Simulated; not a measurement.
# The complex O_C-V_Si (Si site 1) basal in SiC (P6_3mc) at charge 0, part 2 of 2

How does the lattice of SiC (P6_3mc) respond to O_C-V_Si (Si site 1) basal at charge 0, and which states lie at the filling edge? The model is a cell of 96 host atoms with 1 site emptied and 1 O put on a site of the host.

Plane-wave PAW DFT, PBE; relaxation and single points of a defect supercell.

So far: The starting structure; Relaxation, PBE.

**3. Single point on the relaxed structure**

Level of this step: plane-wave PAW DFT, PBE; single point of a neutral defect supercell on the structure relaxed with PBE.

This run also reports how far each state near the gap is spread, and the spin density at the nuclei.

The input, q0_M2.point/input.yaml:

```yaml
crystal:
  checkpoint: "../q0_M2.relax_smeared.run"
  host: checkpoint
basis:
  ecutwfc: 420
  xc_grid: 2
hamiltonian:
  xc: pbe
kpoints:
  mp_grid: { grid: [1, 1, 1] }
magnetization:
  spin_polarized: true
  initial_magnetization: 2
  spin_locking: { lock_magnetization: hard }
scf:
  occupations: { method: fermi_dirac, width: 0.01 }
  max_iter: 60
output:
  forces: true
  eigenvalues: true
  charged_corrections:
    epsilon: [7.02, 7.02, 7.32]
    static_epsilon: [10.34, 10.34, 11.03]
    defect_position: [0.583333, 0.583333, 0.468894]
  eigenstates: { localisation: true }
  populations: true
  efg: {}
  band_densities: [{ bands: [v1, v1] }, { bands: [c1, c1] }]
  write_density: true
  write_potential: true
  volumetric_format: npy
  elf: true
checkpoint:
  read: "../q0_M2.relax_smeared.run"
  write: "../q0_M2.point.run"
  compress: false
  write_wavefunctions: false
  write_every: 100000
```

Command:

```console
$ dft run input.yaml --threads 4 --pin off --max-ram 9420MiB --backend cpu --events-out ev --progress --plain --runs-dir out
```

Numbers of over 12 decimals in the logs are rounded to 6 here.

Log:

```text
[...]
Warning: the atoms were moved onto the symmetric positions of the space group found under crystal.symmetry.tolerance 1.0e-5 (fractional; [...]
Warning: checkpoint.read: the run can stay near the saved state's solution: 95 site(s) moved relative to the saved geometry (max |Δs| = 9.284e-6 fractional); [...]
crystal.checkpoint: the structure is that of <dir>, a `relax` run, at its step 6: its result, under pbe at a charge of 0 e; 95 atoms read, 0 with a starting moment; crystal.structure_sha256 for this input is
[...]
Crystal: 95 atoms, lattice volume = 1007.783 Å³
Basis set: ecut = 420 eV, 19671 PW (Γ), exchange–correlation on 144×144×144 points (8 copies of the dense FFT grid, shifted against one another)
Bands: 287, of which v1, the nominal top of the filled ones, is band 191 counted from 1 (190 counted from 0)
Symmetry: 2 space group operations
[...]
k-points: 1
[...]
Starting moments: Σ|m| = 2 μB on 95 of 95 sites; this step starts from the density that it was given
[...]
iter 1 solved again at ethr=1.25e-7 eV; its pass at ethr=3.10e-3 eV (dr2=4.78e-4 eV) is discarded
SCF iter   1: F=—  HF=-42258.911058 eV  |F-HF|=—  |Δ(HF+E_count)|=         —  Δρ=1.36e-6 (↑1.35e-6 ↓1.36e-6)  dr2=1.08e-8  dr2_m=1.41e-8  M=2.000 μB ∫|m|=2.182 μB  β_m=0.30  ethr=1.25e-7  ⟨swp⟩=7.0  Hψ=4972  notcnv=0
eigensolver tolerance schedule: the retry pair's looser diagonalisation over-reported the residual by 44164.20 of it (diagonalisation noise at an unbounded share of the residual, at the tolerance the schedule requests for it); [...]
[...]
SCF iter   2: F=—  HF=-42258.912041 eV  |F-HF|=—  |Δ(HF+E_count)|=   9.83e-4  Δρ=9.15e-7 (↑9.00e-7 ↓9.15e-7)  dr2=3.65e-9  dr2_m=6.92e-9  M=2.000 μB ∫|m|=2.182 μB  β_m=0.45  ethr=2.84e-12  ⟨swp⟩=9.5  Hψ=4359  notcnv=0
[...]
SCF iter   4: F=-42258.912042 eV  HF=-42258.912042 eV  |F-HF|=7.28e-12  |Δ(HF+E_count)|=   3.49e-9  Δρ=7.29e-8 (↑7.29e-8 ↓6.78e-8)  dr2=2.34e-10  dr2_m=4.06e-12  M=2.000 μB ∫|m|=2.182 μB  ethr=1.00e-12  ⟨swp⟩=6.5  Hψ=2493  notcnv=0
SCF 1 converged in 4 iterations: F = -42258.912042 eV  dr2 = 2.34e-10
[...]
SCF converged after 4 iterations
Magnetization: 2.0000 μB (192.0000 up, 190.0000 down)
Absolute magnetization: 2.1850 μB (∫|ρ↑−ρ↓|, with the PAW one-centre terms)
[...]
Per-site moments (μB) at R_I (Å): [(0.000513559, 0.774463), (-0.000682271, 0.754505), (-0.000682271, 0.754505), [... 92 left out ...]
Free energy (F): -42258.912042 eV
[...]
Internal energy: -42258.912042 eV  (E = F + TS)
E sigma→0 (E₀):  -42258.912042 eV
Fermi energy:    10.010023 (↑ 10.431640, ↓ 9.894897) eV
[...]
--- Forces (eV/Å), atoms counted from 1 ---
  atom   1  Si     0.00000000     0.00037050     0.00008846
  atom   2  Si    -0.00054447    -0.00048340     0.00136798
  [... 42 atoms left out ...]
  atom  45  C      0.00056716     0.00004882     0.00008421
  [... 21 atoms left out ...]
  atom  67  C     -0.00056716     0.00004882     0.00008421
  [... 5 atoms left out ...]
  atom  73  Si     0.00156649    -0.00011612     0.00149911
  atom  74  Si    -0.00156649    -0.00011612     0.00149911
  [... 1 atom left out ...]
  atom  76  Si    -0.00000000     0.00044643    -0.00071888
  [... 7 atoms left out ...]
  atom  84  C     -0.00000000    -0.00075571    -0.00047215
  [... 2 atoms left out ...]
  atom  87  C      0.00000000     0.00042811     0.00052665
  atom  88  C     -0.00043508    -0.00000563     0.00075617
  atom  89  C      0.00043508    -0.00000563     0.00075617
  [... 1 atom left out ...]
  atom  91  O     -0.00000000     0.00072679    -0.00344205
  [... 4 atoms left out ...]
  max |Σ_I F_I| component: 1.53e-5 eV/Å
--- PAW observables at the nuclei: V_zz in 10²¹ V/m², potentials from the cell's mean, atoms counted from 1 ---
  [... 88 lines on atoms farther from the defect left out ...]
  atom  45  C  V_zz =    +2.131532   η = 0.2195   by run symmetry: allowed
            electrostatic potential = -418.600085 V   contact ρ = 868.072980 e/Å³   contact ρ_s (e/Å³): all electrons +0.532910, valence +0.824778
  [... 42 lines on atoms farther from the defect left out ...]
  atom  67  C  V_zz =    +2.131532   η = 0.2195   by run symmetry: allowed
[...]
atom  73  Si V_zz =    +8.292133   η = 0.0780   by run symmetry: allowed
[...]
atom  74  Si V_zz =    +8.292133   η = 0.0780   by run symmetry: allowed
[...]
atom  76  Si V_zz =    +8.573014   η = 0.0170   by run symmetry: allowed
[...]
atom  84  C  V_zz =    +0.469975   η = 0.1403   by run symmetry: allowed
[...]
atom  87  C  V_zz =    +1.963322   η = 0.0701   by run symmetry: allowed
[...]
atom  88  C  V_zz =    +0.529412   η = 0.3059   by run symmetry: allowed
[...]
atom  89  C  V_zz =    +0.529412   η = 0.3059   by run symmetry: allowed
[...]
atom  91  O  V_zz =   -11.206799   η = 0.0437   by run symmetry: allowed
[...]
--- Band table (eV) ---
[...]
--- Löwdin populations: 95 sites ---
  site symbol       q [e]    m [muB]
     0     Si      2.9348     0.0001
     1     Si      2.9244    -0.0137
  [... 42 atoms left out ...]
    44      C      4.8652     0.5547
  [... 21 atoms left out ...]
    66      C      4.8652     0.5547
  [... 5 atoms left out ...]
    72     Si      2.7939     0.0006
    73     Si      2.7939     0.0006
  [... 1 atom left out ...]
    75     Si      2.8008    -0.0016
  [... 7 atoms left out ...]
    83      C      4.9661     0.0327
  [... 2 atoms left out ...]
    86      C      4.8768     0.5196
    87      C      4.9718     0.0027
    88      C      4.9718     0.0027
  [... 1 atom left out ...]
    90      O      6.6764     0.0008
  [... 4 atoms left out ...]
  spilling = 0.009986 (of n_electrons = 382.000000)
--- Band densities, each state counted as filled ---
  window                                       electrons  max residual (eV)  cut levels
  bands: [v1, v1]                    1.000000 + 1.000000             9.1e-5           0
  bands: [c1, c1]                    1.000000 + 1.000000             1.4e-4           0
```

Run time: 33 s. Hardware: 4 threads of Arm Neoverse V1, shared host; peak memory 1.8 GiB; 2.1 min of CPU time.

Reading the cycles: dr2 is the Hartree energy of the density residual (eV), the measure of convergence; HF is the Harris–Foulkes estimate of the energy, which meets the free energy F at convergence.

From eigenstates.tsv, first k-point; energies on the run's zero. The participation number counts the atoms that a state is spread over, of 95; bands count from 0.

| spin | band | energy (eV) | occupation | participation | largest share on | share |
| --- | --- | --- | --- | --- | --- | --- |
| down | 184 | 8.488 | 1.00 | 40.0 | C14 | 0.04 |
| down | 185 | 8.523 | 1.00 | 55.7 | C87 | 0.04 |
| down | 186 | 8.972 | 1.00 | 65.0 | C20 | 0.03 |
| down | 187 | 9.046 | 1.00 | 59.2 | C93 | 0.03 |
| down | 188 | 9.065 | 1.00 | 56.7 | C87 | 0.04 |
| down | 189 | 9.342 | 1.00 | 14.2 | C87 | 0.15 |
| down | 190 | 10.452 | 0.00 | 5.6 | C45 | 0.29 |
| down | 191 | 10.460 | 0.00 | 5.8 | C87 | 0.38 |
| down | 192 | 11.299 | 0.00 | 59.0 | Si76 | 0.06 |
| down | 193 | 11.403 | 0.00 | 64.1 | Si73 | 0.04 |
| down | 194 | 11.406 | 0.00 | 72.5 | Si28 | 0.02 |
| up | 186 | 8.679 | 1.00 | 26.9 | C87 | 0.10 |
| up | 187 | 8.911 | 1.00 | 58.9 | C87 | 0.05 |
| up | 188 | 9.001 | 1.00 | 54.5 | C47 | 0.03 |
| up | 189 | 9.111 | 1.00 | 67.7 | C87 | 0.02 |
| up | 190 | 9.544 | 1.00 | 6.7 | C45 | 0.26 |
| up | 191 | 9.571 | 1.00 | 6.7 | C87 | 0.35 |
| up | 192 | 11.291 | 0.00 | 59.8 | Si76 | 0.06 |
| up | 193 | 11.393 | 0.00 | 66.3 | Si73 | 0.03 |
| up | 194 | 11.401 | 0.00 | 72.1 | Si28 | 0.02 |
| up | 195 | 11.529 | 0.00 | 85.3 | Si31 | 0.02 |
| up | 196 | 11.630 | 0.00 | 70.6 | Si33 | 0.03 |

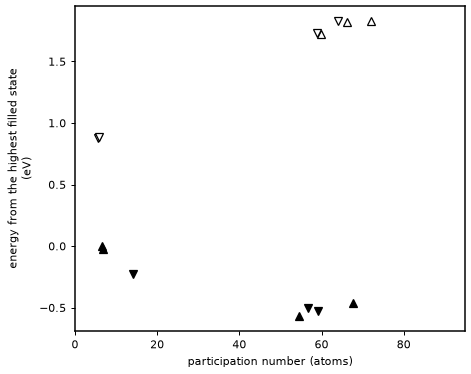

States next to the filling edge at the first k-point: energy against spread. Filled marks are occupied, open marks empty; triangles up and down are the spins.

Under PBE at the zone centre alone, the highest filled state is spin up, spread over 7 of 95 atoms, and the lowest empty one, 0.88 eV above it, is spin down, spread over 6 of 95 atoms.

Valence electrons by atom (Löwdin), nearest atoms first, with the excess over far atoms of the same element, which can also hold differences between inequivalent host sites (the log counts sites from 0):

| atom | distance from the centre (Å) | electrons | excess |
| --- | --- | --- | --- |
| O91 | 1.26 | 6.676 | - |
| Si73 | 2.43 | 2.794 | -0.151 |
| Si74 | 2.43 | 2.794 | -0.151 |
| Si76 | 2.44 | 2.801 | -0.144 |
| C87 | 2.54 | 4.877 | -0.099 |
| C67 | 2.56 | 4.865 | -0.111 |
| C45 | 2.56 | 4.865 | -0.111 |
| C84 | 2.94 | 4.966 | -0.010 |

The largest moments in the atoms' spheres: C45 0.29, C67 0.29, C87 0.27, C68 0.03, C44 0.03, C24 0.02 μB.

Contact couplings A = (2/3) μ0 ge μB gN μN ρs / (2S h), for each element's most abundant magnetic isotope:

| atom | isotope | distance from the centre (Å) | contact spin density (e/Å³) | A (MHz) |
| --- | --- | --- | --- | --- |
| C87 | 13C | 2.54 | 0.589 | 49.1 |
| C45 | 13C | 2.56 | 0.533 | 44.4 |
| C67 | 13C | 2.56 | 0.533 | 44.4 |
| Si2 | 29Si | 3.90 | -0.155 | 10.2 |
| Si3 | 29Si | 3.90 | -0.155 | 10.2 |
| Si9 | 29Si | 3.91 | -0.148 | 9.7 |
| C93 | 13C | 5.01 | 0.108 | 9.0 |
| C94 | 13C | 5.01 | 0.108 | 9.0 |
| Si30 | 29Si | 3.23 | -0.128 | 8.4 |
| Si52 | 29Si | 3.23 | -0.128 | 8.4 |

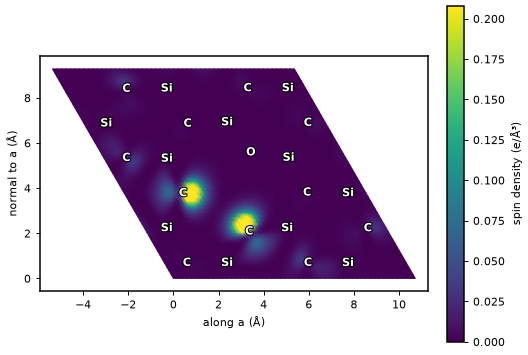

Spin density in the ab plane at fractional z = 0.469, through the centre, with atoms of Si and C and O within 0.45 Å of it.

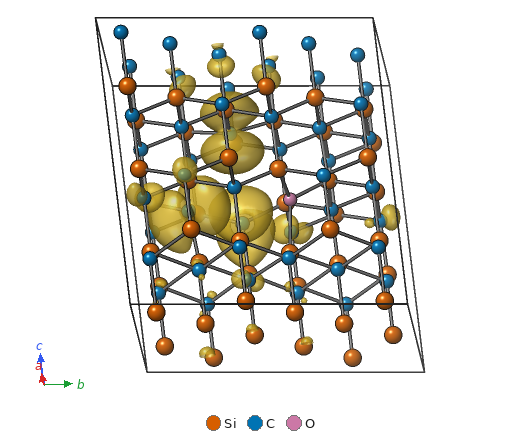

Surface of spin density = 0.015 e/Å³, which holds about 70 % of the integral of its size.

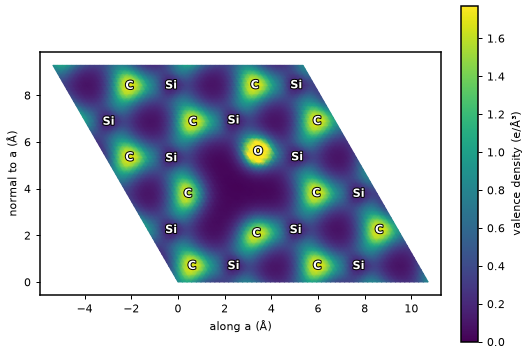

Valence density in the ab plane at fractional z = 0.469, through the centre, with atoms of Si and C and O within 0.45 Å of it. It is the smooth field of the valence electrons, not physical close to the nuclei.

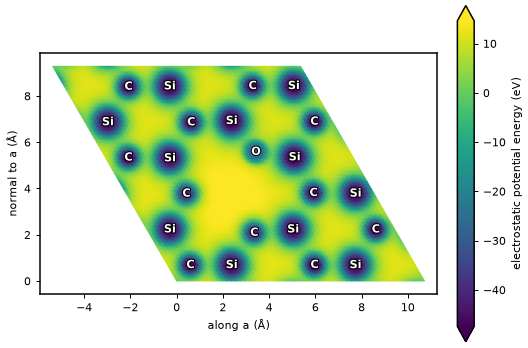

Electrostatic potential energy in the ab plane at fractional z = 0.469, through the centre, with atoms of Si and C and O within 0.45 Å of it. With pseudopotentials it is smooth inside the atoms' cores, unlike the true potential.

**4. A twin run**

The first relaxation is repeated from another random start, with a change in its input.

The input, q0_M2.try0/input.yaml:

```yaml
crystal:
  lattice:
    - [9.28237719, 5.35918297, 0.0]
    - [-9.28237719, 5.35918297, 0.0]
    - [0.0, 0.0, 10.12929976]
  atoms:
    - { symbol: Si, position: [0.0, 0.0, 0.49984705] }
    - { symbol: Si, position: [0.16666667, 0.33333333, 0.49984705] }
[... 24 atom lines left out ...]
    - { symbol: Si, position: [0.33333333, 0.66666667, 0.49984705] }
[... 17 atom lines left out ...]
    - { symbol: C, position: [0.33333333, 0.5, 0.43794092] }
[... 4 atom lines left out ...]
    - { symbol: Si, position: [0.66666667, 0.33333333, 0.49984705] }
[... 16 atom lines left out ...]
    - { symbol: C, position: [0.5, 0.33333333, 0.43794092] }
[... 5 atom lines left out ...]
    - { symbol: Si, position: [0.66666667, 0.83333333, 0.49984705] }
    - { symbol: Si, position: [0.83333333, 0.66666667, 0.49984705] }
[... 1 atom line left out ...]
    - { symbol: Si, position: [0.66666667, 0.66666667, 0.24990202] }
[... 7 atom lines left out ...]
    - { symbol: C, position: [0.5, 0.5, 0.18730022] }
[... 2 atom lines left out ...]
    - { symbol: C, position: [0.5, 0.5, 0.68730009] }
[... 2 atom lines left out ...]
    - { symbol: C, position: [0.5, 0.83333333, 0.43794092] }
    - { symbol: O, position: [0.66666667, 0.66666667, 0.43794092] }
    - { symbol: C, position: [0.83333333, 0.5, 0.43794092] }
[... 2 atom lines left out ...]
    - { symbol: C, position: [0.83333333, 0.83333333, 0.93794079] }
  host:
    repeats: [2, 2, 1]
    atoms:
      - { symbol: Si, position: [0.0, 0.0, 0.49984705] }
      - { symbol: Si, position: [0.33333333, 0.66666667, 0.49984705] }
      # ... 22 more atoms of the perfect host
basis:
  ecutwfc: 420
  xc_grid: 2
hamiltonian:
  xc: pbe
kpoints:
  mp_grid: { grid: [1, 1, 1] }
magnetization:
  spin_polarized: true
  initial_magnetization: 2
  spin_locking: { lock_magnetization: hard }
scf:
  occupations: { method: fermi_dirac, width: 0.01 }
  max_iter: 60
output:
  forces: true
  charged_corrections:
    epsilon: [7.02, 7.02, 7.32]
    static_epsilon: [10.34, 10.34, 11.03]
    defect_position: [0.583333, 0.583333, 0.468894]
relax:
  f_tol: 0.2
  max_steps: 40
  random_displacement: { amplitude: 0.05, seed: 781 }
```

Log:

```text
[...]
Crystal: 95 atoms, lattice volume = 1007.783 Å³
Basis set: ecut = 420 eV, 19671 PW (Γ), exchange–correlation on 144×144×144 points (8 copies of the dense FFT grid, shifted against one another)
Bands: 287, of which v1, the nominal top of the filled ones, is band 191 counted from 1 (190 counted from 0)
Symmetry: 1 space group operations
k-points: 1
[...]
Starting moments: Σ|m| = 2 μB on 95 of 95 sites
[...]
SCF iter   1: F=—  HF=-42347.833103 eV  |F-HF|=—  |Δ(HF+E_count)|=         —  Δρ=8.18e-2 (↑7.71e-2 ↓8.18e-2)  dr2=3.56e2  dr2_m=7.01e-1  M=2.000 μB ∫|m|=2.014 μB  β_m=0.30  ethr=3.10e-3  ⟨swp⟩=7.0  Hψ=2618  notcnv=0  defer=94
[...]
SCF iter  10: F=-42255.181015 eV  HF=-42255.181017 eV  |F-HF|=2.29e-6  |Δ(HF+E_count)|=   6.32e-6  Δρ=1.34e-5 (↑1.34e-5 ↓1.29e-5)  dr2=6.33e-6  dr2_m=1.78e-7  M=2.000 μB ∫|m|=2.180 μB  ethr=2.43e-8  ⟨swp⟩=4.0  Hψ=1439  notcnv=0
SCF 1 converged in 10 iterations: F = -42255.181015 eV  dr2 = 6.33e-6
[...]
relax step   1: F+E_penalty+E_count = -42255.18101516 eV  Δ(F+E_penalty+E_count) = +0.000e0 eV  max|allowed force component| = 2.397e0 eV/Å  Δτ_max = 0.0000 Å  (10 SCF iters, dr2 threshold 1.00e-4 eV, accepted)
[...]
relax step   2: F+E_penalty+E_count = -42257.93885108 eV  Δ(F+E_penalty+E_count) = -2.758e0 eV  max|allowed force component| = 1.299e0 eV/Å  Δτ_max = 0.1957 Å  (6 SCF iters, dr2 threshold 1.00e-4 eV, accepted)
[...]
[... 21 atoms left out ...]
  atom  67  C      0.01806091    -0.03130296    -0.00856179
  [... 5 atoms left out ...]
  atom  73  Si    -0.02163665    -0.10308120     0.04174198
  atom  74  Si     0.00450280    -0.10653525     0.03264595
  [... 1 atom left out ...]
  atom  76  Si    -0.00581095    -0.06879169    -0.01932365
  [... 7 atoms left out ...]
  atom  84  C     -0.00138202     0.02287119    -0.06516183
  [... 2 atoms left out ...]
  atom  87  C      0.00041396    -0.01575107     0.03467442
  [... 2 atoms left out ...]
  atom  90  C     -0.01384529     0.04027915     0.00867184
  atom  91  O      0.01414932     0.07685070     0.13653232
  [... 4 atoms left out ...]
  max |Σ_I F_I| component: 5.86e-5 eV/Å
--- Band table (eV) ---
[...]
--- Relaxed structure (5 steps of the walk, 5 accepted, 0 SCFs on fresh bases) ---
  F+E_penalty+E_count = -42258.90951651 eV   max|allowed force component| = 1.365e-1 eV/Å
  atoms:
    - { symbol: Si, position: [0.001570, 0.001837, 0.500919] }
    - { symbol: Si, position: [0.167230, 0.333770, 0.500937] }
[...]
- { symbol: Si, position: [0.333315, 0.665107, 0.501277] }
[...]
- { symbol: C, position: [0.317003, 0.499468, 0.433239] }
[...]
- { symbol: C, position: [0.499226, 0.317199, 0.433212] }
[...]
- { symbol: Si, position: [0.669696, 0.839282, 0.499152] }
    - { symbol: Si, position: [0.839122, 0.669884, 0.499217] }
    [... 1 atom left out ...]
    - { symbol: Si, position: [0.669337, 0.669549, 0.245747] }
    [... 7 atoms left out ...]
    - { symbol: C, position: [0.502656, 0.502878, 0.191926] }
    [... 2 atoms left out ...]
    - { symbol: C, position: [0.498441, 0.498696, 0.703364] }
    [... 2 atoms left out ...]
    - { symbol: C, position: [0.501988, 0.831411, 0.437373] }
    - { symbol: O, position: [0.693432, 0.693770, 0.425707] }
    [... 4 atoms left out ...]
[key lines of the parts left out:]
SCF converged after 5 iterations
Magnetization: 2.0000 μB (192.0000 up, 190.0000 down)
Free energy (F): -42258.909517 eV
Fermi energy:    10.017483 (↑ 10.435905, ↓ 9.901219) eV
```

The job ended after 73 s (4 threads; peak memory 1.8 GiB; 4.8 min of CPU time).

What was changed: loose forces. The energy moves by 2.5 meV alone, so this change doesn't matter here.

From the caveats of place-levels on the PBE run of this state at the zone centre alone, each cut to its opening words:

- charge 0 (2 μB): its only k-point is the zone centre, where a defect's energies can be off by tenths of an eV or more
- charge 0 (2 μB): flagged: stability check not made

**5. Results**

```json
{
 "charge": "0",
 "total moment": "2.00 μB, locked in the input",
 "energy gained in the first finished relaxation of this state as set up": "4.01 eV, from the randomly displaced start",
 "largest displacement from the ideal sites": "0.31 Å",
 "atoms nearest to the centre": "O 1.26, Si 2.43, Si 2.43, Si 2.44, C 2.54, C 2.56, C 2.56 Å",
 "highest filled state at the first k-point": "spin up, spread over 7 of 95 atoms",
 "lowest empty state at the first k-point": "0.88 eV above it, spin down, spread over 6 of 95 atoms",
 "largest contact hyperfine coupling": "49 MHz (13C, C87)"
}
```

**Reading.** At charge 0 the cell relaxes by 4.01 eV from its start (a figure that depends in part on that start) in its first finished relaxation; after the last one (PBE) atoms stand up to 0.31 Å from the ideal sites; at the first k-point the highest filled state is spread over 7 of 95 atoms and the lowest empty one lies 0.88 eV above it. place-levels (PBE) holds charge 0 at 2 μB. The energy fell by 4.011 eV from the randomly displaced start; against the sites as typed, O91 ends farthest off, by 0.31 Å. What this leaves open: sampling at the zone centre alone can move energies of charged and open-shell states by tenths of an eV or more in cells of this size; PBE makes the gap too small and tends to spread out bound carriers.

[Logs are printed without paths, hosts, clocks, repeated set-up lines and the standing remarks that a program may print on its own settings, such as how far it seeks lower states.]

[Hosts, paths, dates, database ids (printed as entryN), source tags and the programs' standing remarks are cut or masked in the printed files.]

[A defect's name tells the site on which it was built; relaxed atoms can leave that site.]

[For some hosts the program warned that the k-mesh of the response run may be too coarse for force constants and the static dielectric constant; such warnings are not shown here.]
